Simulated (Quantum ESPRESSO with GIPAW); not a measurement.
# LiHF₂: ¹⁹F shift tensor and powder pattern

LiHF₂, trigonal, space group R3̄m (No. 166). GIPAW with PBEsol, as programmed for Quantum ESPRESSO, gave the shielding tensors, after the atoms had been relaxed in the given cell. The plot shows what the F site would give in a powder that doesn't spin, from the shielding tensor alone; couplings to other nuclei are left out, and 2.7 ppm of broadening is added. No reference line is used, so all values count from the isotropic shift.

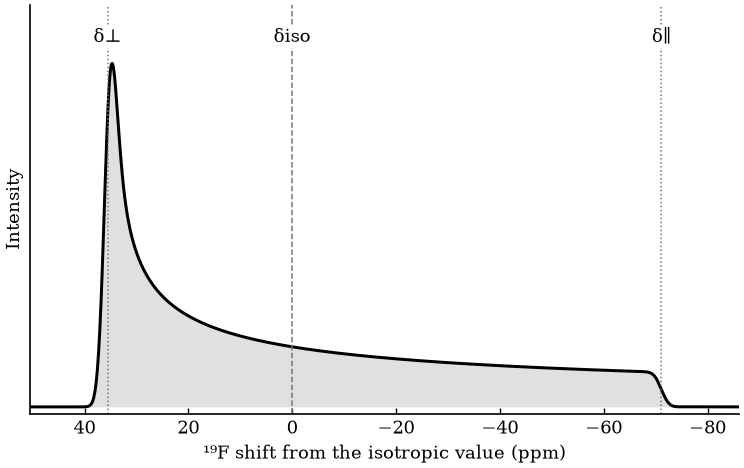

Each F atom has one H and three Li at 1.14 to 1.99 Å. Two of the three principal shifts coincide, so the pattern has one high edge at δ⊥ = 35.6 ppm, where the field lies across the unique axis, and runs out at δ∥ = −71.1 ppm, where it lies along it. Far more crystallites have the axis across the field than along it, which is why the edge at δ⊥ is the high one. The span is 106.7 ppm and the skew 1.00. Fast spinning at the magic angle would gather all this into one line at zero, the mean of the three. The most shielded direction (δ₃₃) points along the short bond to H. The structure is taken as given: this run doesn't tell whether it is the form that the compound takes at room conditions.

Unless a measurement is named, the values are calculated.

Wall times in the study that this comes from, which may hold more runs than are used here (PBEsol, LiHF2, 4 atoms, k-mesh 6×6×6, cutoff 55 Ry), all on 4 MPI ranks of Arm Neoverse V2, shared host:

| program | run | wall time |
| --- | --- | --- |
| Quantum ESPRESSO's pw.x | SCF | 6.5 s |
| Quantum ESPRESSO's gipaw.x | NMR shieldings | 1.9 min |

Each time is that of one step. Some steps read the files of earlier runs, which need not all be listed here.

[This study's Quantum ESPRESSO runs used a patched development version (8.0dev).]
